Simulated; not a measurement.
# Mn3Sb4: one candidate of a structure search

Where does this trial cell of Mn3Sb4 go when cell and atoms are let free?

Computed with an electronic-structure code (DFT PBE, scalar-relativistic, plane waves, PAW, unless a step's input says otherwise).

## (1) The system as given

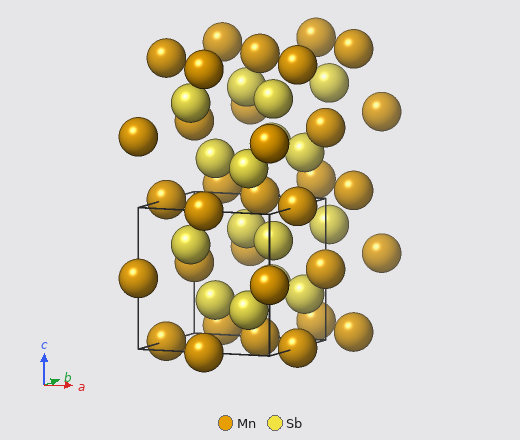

Start, viewed slightly off an axis; manganese amber, antimony yellow. 1×2×2 cells are drawn. Atoms on the faces are drawn again on the opposite ones.

Coordinates:

```xyz
7
Lattice="5.5320 0.0000 0.0000 0.0000 5.5320 0.0000 0.0000 0.0000 5.5320" Properties=species:S:1:pos:R:3 pbc="T T T"
Mn    0.0000    0.0000    2.7660
Mn    2.7660    0.0000    0.0000
Mn    0.0000    2.7660    0.0000
Sb    3.9869    3.9869    3.9869
Sb    1.5452    1.5452    3.9869
Sb    1.5452    3.9869    1.5452
Sb    3.9869    1.5452    1.5452
```

A structure generator made this guess: species swapped into a database cell of Ge3As4 (P-43m, No. 215), with Mn on the Ge sites and Sb on the As sites. The dimensions are guesses.

## (2) Probe: one point on a coarse mesh

input.yaml reads:

```yaml
crystal:
  lattice:
    - [5.53201397, 0.0, 0.0]
    - [0.0, 5.53201397, 0.0]
    - [0.0, 0.0, 5.53201397]
  atoms:
    - { symbol: Mn, position: [0.0, 0.0, 0.5], spin: 4.0 }
    - { symbol: Mn, position: [0.5, 0.0, 0.0], spin: 4.0 }
    - { symbol: Mn, position: [0.0, 0.5, 0.0], spin: 4.0 }
    - { symbol: Sb, position: [0.72068733, 0.72068733, 0.72068733] }
    - { symbol: Sb, position: [0.27931267, 0.27931267, 0.72068733] }
    - { symbol: Sb, position: [0.27931267, 0.72068733, 0.27931267] }
    - { symbol: Sb, position: [0.72068733, 0.27931267, 0.27931267] }
basis:
  ecutwfc: 420
kpoints:
  mp_grid: { grid: [4, 4, 4] }
hamiltonian:
  xc: pbe
scf:
  occupations: { method: gaussian, width: 0.1 }
  lower_state_search: "off"
output:
  forces: true
  stress: true
  eigenvalues: true
  populations: true
magnetization:
  spin_polarized: true
```

On the command line:

```bash
$ dft run input.yaml --threads 1 --pin off --max-ram 2560MiB --backend cpu --events-out ev --progress --plain --runs-dir out
```

Log:

```text
[... 43 lines left out ...]
SCF 1 converged in 11 iterations: F = -37630.270698 eV  dr2 = 6.08e-8
SCF converged after 11 iterations
Magnetization: 8.9660 μB (56.9830 up, 48.0170 down)
Absolute magnetization: 11.0299 μB (∫|ρ↑−ρ↓|, with the PAW one-centre terms)
Spin contamination: 0.8072 ħ² per cell (⟨S²⟩ above its minimum at these occupations)
Per-site moments (μB) at R_I (Å): [(3.0611453237894097, 1.0325289606113728), (3.061145323789412, 1.0325289606113728), (3.0611453237894124, 1.0325289606113728), (-0.12045472828498653, 1.0325289606113728), (-0.12045472828498632, 1.0325289606113728), (-0.12045472828498638, 1.0325289606113728), (-0.12045472828498664, 1.0325289606113728)]
Free energy (F): -37630.270698 eV
Harris-Foulkes:  -37630.270698 eV  (|F-HF|=4.74e-8)
Internal energy: -37630.250015 eV  (E = F + TS)
E sigma→0 (E₀):  -37630.260356 eV
Entropy (-TS):   -0.020683 eV (-2.955 meV/atom)
Fermi energy:    10.283540 eV
--- Per-component energies (eV) ---
  E_band       = -1540.322193
  E_kinetic    = 1748.599568
  E_local      = -13775.309239  (includes V_loc(G=0)·N_el)
  E_nonlocal   = 2194.806563
  E_hartree    = 6004.881344
  E_xc         = -893.305334
  E_vxc        = -819.603988  (∫ρ·V_xc dr)
  E_paw        = -22216.673118  (= ΣΔE_a)
  E_vpaw       = -2898.559857  (= ΣTr[D̂ρ^β])
  E_aug_tail   = -0.000034  (compensation charges beyond the density's cutoff)
  E_ewald      = -10693.249765
  E_smearing   = -0.020683  (= −TS)
  E_closure    = 0.000000  (closes the sum)
  Σ components = -37630.270698   (vs F -37630.270698, Δ=0.00e0)
--- Forces (eV/Å), atoms counted from 1 ---
  atom   1  Mn    -0.00000000    -0.00000000    -0.00000000
  atom   2  Mn    -0.00000000    -0.00000000     0.00000000
  atom   3  Mn    -0.00000000    -0.00000000    -0.00000000
  atom   4  Sb    -0.43348335    -0.43348335    -0.43348335
  atom   5  Sb     0.43348335     0.43348335    -0.43348335
  atom   6  Sb     0.43348335    -0.43348335     0.43348335
  atom   7  Sb    -0.43348335     0.43348335     0.43348335
  max |Σ_I F_I| component: 2.22e-16 eV/Å
--- Stress (GPa, compression-positive) ---
        8.537452       0.000000       0.000000
        0.000000       8.537452       0.000000
        0.000000       0.000000       8.537452
  P = ⅓ Tr σ = 8.5375 GPa (85.375 kbar)
--- Band table (eV; the first three rows and the last of 20) ---
  k-point 0 ↑: bands = ["-70.4299", "-70.4297", "-70.4297", "-39.2341", "-39.2341", "-39.2341", "-39.2336", "-39.2336", "-39.2336", "-39.1479", "-39.1479", "-39.1479", "-18.1568", "-18.1557", "-18.1557", "-18.1482", "-18.1482", "-18.1482", "-18.1198", "-18.1198", "-18.1198", "-18.1176", "-18.1176", "-18.1176", "-18.0884", "-18.0884", "-18.0884", "-18.0852", "-18.0852", "-18.0717", "-18.0717", "-18.0717", "-0.7603", "1.9445", "1.9445", "1.9445", "5.5103", "5.5103", "5.9005", "7.3632", "7.3632", "7.3632", "7.8526", "7.8526", "7.8526", "8.0823", "8.0823", "8.0823", "8.1235", "8.1235", "8.1391", "8.4781", "8.7825", "8.7825", "9.8512", "9.8512", "9.8512", "10.1906", "10.1906", "10.1906", "13.4168", "13.4168", "13.4168", "14.5907", "14.5907", "15.2875", "15.2875", "15.2875", "15.5873", "16.0220", "17.3510"]
  k-point 1 ↑: bands = ["-70.4299", "-70.4297", "-70.4297", "-39.2341", "-39.2340", "-39.2340", "-39.2337", "-39.2337", "-39.2336", "-39.1479", "-39.1479", "-39.1479", "-18.1549", "-18.1544", "-18.1527", "-18.1486", "-18.1477", "-18.1477", "-18.1221", "-18.1205", "-18.1199", "-18.1199", "-18.1180", "-18.1180", "-18.0920", "-18.0867", "-18.0867", "-18.0834", "-18.0820", "-18.0738", "-18.0734", "-18.0734", "-0.5084", "1.3434", "1.9565", "1.9565", "5.8050", "5.8680", "6.2050", "7.2109", "7.3559", "7.3559", "7.6259", "7.7061", "7.8950", "7.8950", "8.0619", "8.0619", "8.0741", "8.1307", "8.2013", "8.2450", "8.7451", "9.3323", "9.3598", "9.3598", "9.4343", "10.2305", "10.5905", "10.5905", "12.7254", "13.2087", "13.2087", "14.7024", "15.1117", "15.5317", "15.5317", "15.9685", "16.3485", "16.6567", "17.3501"]
  k-point 2 ↑: bands = ["-70.4298", "-70.4298", "-70.4297", "-39.2341", "-39.2339", "-39.2339", "-39.2338", "-39.2338", "-39.2336", "-39.1479", "-39.1479", "-39.1479", "-18.1540", "-18.1510", "-18.1498", "-18.1490", "-18.1472", "-18.1472", "-18.1248", "-18.1240", "-18.1201", "-18.1201", "-18.1183", "-18.1183", "-18.0941", "-18.0844", "-18.0844", "-18.0804", "-18.0799", "-18.0777", "-18.0757", "-18.0757", "0.0143", "0.5404", "1.9687", "1.9687", "6.3443", "6.4765", "6.6076", "6.8027", "6.9645", "7.2765", "7.3510", "7.3510", "7.8016", "7.8016", "7.8414", "8.0944", "8.1321", "8.2767", "8.4838", "8.4838", "8.6009", "8.6009", "8.7049", "9.2109", "10.0298", "11.1404", "11.2080", "11.6472", "11.6472", "11.9390", "11.9390", "15.0321", "15.3298", "15.9893", "16.6145", "17.3632", "17.3632", "18.5827", "18.8388"]
  k-point 9 ↓: bands = ["-67.0741", "-67.0741", "-67.0741", "-35.9425", "-35.9425", "-35.9425", "-35.9401", "-35.9401", "-35.9401", "-35.8648", "-35.8613", "-35.8613", "-18.1882", "-18.1882", "-18.1871", "-18.1871", "-18.1871", "-18.1867", "-18.1652", "-18.1652", "-18.1652", "-18.1578", "-18.1578", "-18.1578", "-18.1249", "-18.1249", "-18.1249", "-18.1233", "-18.1233", "-18.1233", "-18.1142", "-18.1142", "0.8445", "1.1676", "1.1676", "1.1676", "5.6743", "5.6743", "5.6743", "6.1128", "8.9906", "8.9906", "9.2157", "9.2157", "9.2157", "9.8464", "9.8464", "9.8464", "10.7089", "11.1868", "11.1868", "11.1868", "11.3544", "11.3544", "11.3544", "13.0490", "13.0490", "13.0490", "13.3068", "13.3068", "13.3068", "13.5444", "13.5444", "16.0702", "16.0709", "16.0709", "16.0709", "17.3362", "17.3362", "18.3345", "18.3345"]
--- Löwdin populations: 7 sites ---
  site symbol       q [e]    m [muB]
     0     Mn     14.4607     3.3797
     1     Mn     14.4607     3.3797
     2     Mn     14.4607     3.3797
     3     Sb     15.2746    -0.3233
     4     Sb     15.2746    -0.3233
     5     Sb     15.2746    -0.3233
     6     Sb     15.2746    -0.3233
  spilling = 0.004947 (of n_electrons = 105.000000)
```

Run time: 14 s. Hardware: 1 thread of AMD EPYC 9R14 (Zen 4), shared host; peak memory 0.57 GiB.

Per atom:

```csv
atom,moment in the atom's sphere (μB),Löwdin electrons
Mn1,3.06,14.46
Mn2,3.06,14.46
Mn3,3.06,14.46
Sb4,-0.12,15.27
Sb5,-0.12,15.27
Sb6,-0.12,15.27
Sb7,-0.12,15.27
```

The Löwdin counts miss 0.52 of the 105 electrons, which the atomic orbitals do not span, so they are no charges.

Read-out: pressure 8.5 GPa, largest force 0.75 eV/Å, gap on this mesh none (metal). A guess like this is first relaxed loosely on the coarse mesh.

(Part 1 of 4 ends here.)
